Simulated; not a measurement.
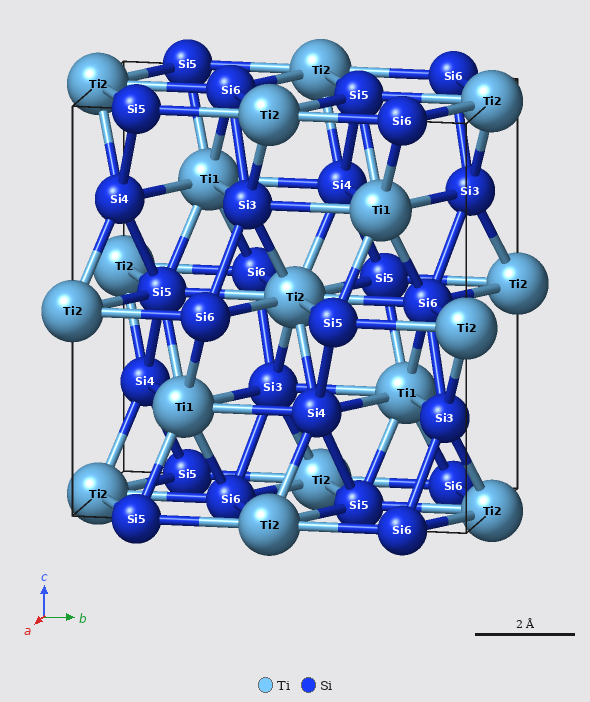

**Figure 1.** The structure of run A (ball-and-stick view of the cell 4 times as large as that of the calculation, set on its symmetry axes, seen slightly off an axis; atoms are numbered from 1 in the order of the input). An atom can appear more than once, as a periodic image.

**Mending a geometry relaxation on TiSi$_{2}$**

System: TiSi$_{2}$ (Fddd, 6 atoms in the cell).
Method of run A: DFT, PBE, plane waves, PAW.

The structure derives from a Materials Project entry. Text and figures count atoms from 1; the logs count them from 0 in places.

Input file, run A:
```yaml
crystal:
  lattice:
    - [0.0, 4.1175163063, 4.2628978354]
    - [2.3895119538, 0.0, 4.2628978354]
    - [2.3895119538, 4.1175163063, 0.0]
  atoms:
    - { symbol: Ti, position: [0.75, 0.75, 0.75] }
    - { symbol: Ti, position: [0.5, 0.5, 0.5] }
    - { symbol: Si, position: [0.41256561, 0.08743439, 0.41256561] }
    - { symbol: Si, position: [0.08743439, 0.41256561, 0.08743439] }
    - { symbol: Si, position: [0.16256561, 0.83743439, 0.16256561] }
    - { symbol: Si, position: [0.83743439, 0.16256561, 0.83743439] }
hamiltonian:
  xc: pbe
  pseudopotentials: { kind: paw }
kpoints:
  mp_grid: { grid: [7, 7, 7] }
scf:
  occupations: { method: fermi_dirac, width: 0.05 }
  max_iter: 75
output:
  forces: true
  stress: true
  eigenvalues: true
relax:
  f_tol: 0.01
  max_steps: 40
  cell: { stress_tol: 0.05 }
basis:
  ecutwfc: "30 meV"
```

Launched with:
```bash
dft run input.yaml --threads 2 --pin off --max-ram 5632MiB --backend cpu --events-out ev --progress --plain --runs-dir out
```

Hardware: 2 threads of Arm Neoverse V2, 112 GiB of memory available, shared host.

Output (run A):
```
Error: inconsistent input (basis.ecutwfc, kpoints): the smallest per-k basis holds n_pw = 0 plane waves (k-point 1, counted from 0 among those solved) but the deck needs at least 21 band(s) per channel, and no run solves more bands than the smallest per-k basis has plane waves; raise basis.ecutwfc until the smallest per-k basis, which caps the automatic band count, holds at least 21 plane waves
```

### What went wrong, and how is the input to be mended?

This input holds a deliberate fault: a cutoff in the wrong unit (`basis.ecutwfc`). The program refused the input: “inconsistent input (basis.ecutwfc, kpoints): the smallest per-k basis holds n_pw = 0 plane waves (k-point 1, counted from 0 among those solved) but the deck needs at least 21 band(s) per channel, and no run solves more bands than the smallest per-k basis has plane waves …”

A run of the same system that converges differs from this input as follows (lines with − go, lines with + come):
```diff
-  max_iter: 75
-basis:
-  ecutwfc: "30 meV"
```

Output, shortened to warnings, some set-up lines, iterations and results (run B):
```
Basis set: ecut = 420 eV, 1617 PW (Γ), exchange–correlation on 80×72×64 points (8 copies of the dense FFT grid, shifted against one another)
Symmetry: 8 space group operations
k-points: 64 of 343
Initial density: superposition of atomic densities (neutral atoms: chi_scale 0, normalization atom), corrected by the library's trained network
[...]
SCF iter   1: F=—  HF=-7545.916376 eV  |F-HF|=—  |Δ(HF+E_count)|=         —  Δρ=4.27e-3  dr2=2.20e-2  ethr=1.77e-3  ⟨swp⟩=6.3  Hψ=8378  notcnv=0  defer=2
SCF iter   2: F=—  HF=-7545.913826 eV  |F-HF|=—  |Δ(HF+E_count)|=   2.55e-3  Δρ=1.98e-3  dr2=4.09e-3  ethr=5.50e-5  ⟨swp⟩=2.0  Hψ=2526  notcnv=0  defer=19
SCF iter   3: F=—  HF=-7545.913465 eV  |F-HF|=—  |Δ(HF+E_count)|=   3.62e-4  Δρ=5.63e-4  dr2=3.43e-4  ethr=1.02e-5  ⟨swp⟩=2.6  Hψ=2303  notcnv=0  defer=19
SCF iter   4: F=—  HF=-7545.913415 eV  |F-HF|=—  |Δ(HF+E_count)|=   4.94e-5  Δρ=9.62e-5  dr2=7.78e-6  ethr=8.57e-7  ⟨swp⟩=2.0  Hψ=2324  notcnv=0  defer=19
SCF iter   5: F=—  HF=-7545.913404 eV  |F-HF|=—  |Δ(HF+E_count)|=   1.07e-5  Δρ=1.81e-5  dr2=1.81e-7  ethr=1.94e-8  ⟨swp⟩=2.1  Hψ=2309  notcnv=0  defer=19
[... 32 lines ...]
SCF iter   6: F=-7545.922070 eV  HF=-7545.922070 eV  |F-HF|=1.82e-12  |Δ(HF+E_count)|=  1.82e-12  Δρ=4.22e-9  dr2=1.02e-14  ethr=1.00e-12  ⟨swp⟩=1.0  Hψ=1664  notcnv=0
SCF iter   7: F=-7545.922070 eV  HF=-7545.922070 eV  |F-HF|=0.00e0  |Δ(HF+E_count)|=    0.00e0  Δρ=6.63e-10  dr2=2.66e-16  ethr=1.00e-12  ⟨swp⟩=1.0  Hψ=1664  notcnv=0
SCF iter   8: F=-7545.922070 eV  HF=-7545.922070 eV  |F-HF|=1.82e-12  |Δ(HF+E_count)|=  1.82e-12  Δρ=1.75e-10  dr2=2.57e-17  ethr=1.00e-12  ⟨swp⟩=1.0  Hψ=3595  notcnv=0
SCF 5 converged in 8 iterations: F = -7545.922070 eV  dr2 = 2.57e-17
relax step   5: F+E_penalty+E_count = -7545.92206952 eV  Δ(F+E_penalty+E_count) = -2.104e-4 eV  max|allowed force component| = 1.209e-3 eV/Å  Δτ_max = 0.0000 Å  P = +0.002 …
basis re-selected at this cell: Δ(F+E_penalty+E_count) = -2.104e-4 eV, ΔP = +0.003 GPa vs the last step (what re-selecting the basis moved, of the pressure what is left beyond the Pulay correction that the steps carried, after the strain that the cell walked since its last selection, with what the …
SCF converged after 8 iterations
Free energy (F): -7545.922070 eV
Harris-Foulkes:  -7545.922070 eV  (|F-HF|=1.82e-12)
Internal energy: -7545.901827 eV  (E = F + TS)
E sigma→0 (E₀):  -7545.911948 eV
Entropy (-TS):   -0.020243 eV (-3.374 meV/atom)
Fermi energy:    12.447406 eV
--- Per-component energies (eV) ---
  E_band       = -221.045271
  E_kinetic    = 717.991021
  E_local      = -2038.669813  (includes V_loc(G=0)·N_el)
  E_nonlocal   = 116.785561
  E_hartree    = 887.689962
  E_xc         = -422.903499
  E_vxc        = -440.738699  (∫ρ·V_xc dr)
  E_paw        = -4145.994432  (= ΣΔE_a)
  E_vpaw       = -351.793526  (= ΣTr[D̂ρ^β])
  E_aug_tail   = 0.000263  (compensation charges beyond the density's cutoff)
  E_ewald      = -2660.800888
  E_smearing   = -0.020243  (= −TS)
  E_closure    = 0.000000  (closes the sum)
  Σ components = -7545.922070   (vs F -7545.922070, Δ=0.00e0)
--- Forces (eV/Å), atoms counted from 1 ---
  atom   1  Ti     0.00000000     0.00000000     0.00000000
  atom   2  Ti     0.00000000     0.00000000     0.00000000
  atom   3  Si     0.00000000     0.00120899     0.00000000
  atom   4  Si     0.00000000    -0.00120899     0.00000000
  atom   5  Si     0.00000000     0.00120899     0.00000000
  atom   6  Si     0.00000000    -0.00120899     0.00000000
  max |Σ_I F_I| component: 0.00e0 eV/Å
--- Stress (GPa, compression-positive) ---
        0.006996       0.000000      -0.000000
        0.000000       0.003822       0.000000
       -0.000000       0.000000      -0.004121
  P = ⅓ Tr σ = 0.0022 GPa (0.022 kbar)
--- Relaxed structure (4 steps of the walk, 4 accepted, 1 SCFs on fresh bases) ---
  F+E_penalty+E_count = -7545.92206952 eV   max|allowed force component| = 1.209e-3 eV/Å   (the final SCF, on the basis selected at the relaxed cell)
  cell:  # Å, volume = 84.9988 Å³
    - [-2.77904406402638e-18, 4.123664533170933, 4.28901522139076]
    - [2.402934248336386, 9.97872165316827e-34, 4.28901522139076]
    - [2.402934248336386, 4.123664533170933, -1.5577570158926715e-18]
  atoms:
[...]
```

The two runs side by side:

| quantity | run A | run B |
| --- | --- | --- |
| outcome | refused | converged |
| free energy per atom (eV) | – | −1257.6537 |
| gap on the mesh (eV) | – | 0.00 |
| pressure (GPa) | – | 0.00 |
| volume per atom (Å³) | – | 14.17 |
| largest force (eV/Å) | – | 0.001 |
| SCF iterations | – | 32 |
| irreducible k-points | – | 64 |
